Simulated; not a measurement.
# Counting the atoms in a cell of BiClO

BiClO in the tetragonal space group P4/nmm, a = 3.879 Å and c = 7.367 Å. The picture shows the structure after relaxing cell and atoms with PBEsol.

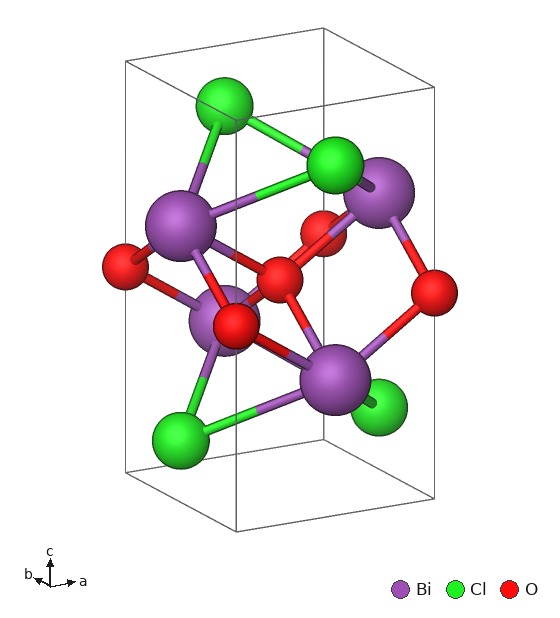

An atom on a face belongs half to this cell, one on an edge a quarter and one at a corner an eighth, since the neighbouring cells share it. That gives:

| element | place | drawn | share of each | atoms |
| --- | --- | --- | --- | --- |
| Bi | on a face | 4 | 1/2 | 2 |
| Cl | on a face | 4 | 1/2 | 2 |
| O | on an edge | 4 | 1/4 | 1 |
| O | inside | 1 | 1 | 1 |

So the cell holds 2 Bi, 2 Cl and 2 O, which is two formula units of BiClO.

Its volume is 110.86 Å³ and the atoms in it weigh 520.86 u, so the density is 520.86 × 1.6605 / 110.86 = 7.80 g/cm³.

Measured cost: 3.6 s on 1 × NVIDIA GB200 with 16 threads of Arm Neoverse V2, shared host (cell relaxation, PBEsol, BiClO, 6 atoms, k-mesh 8×8×4, cutoff 420 eV).
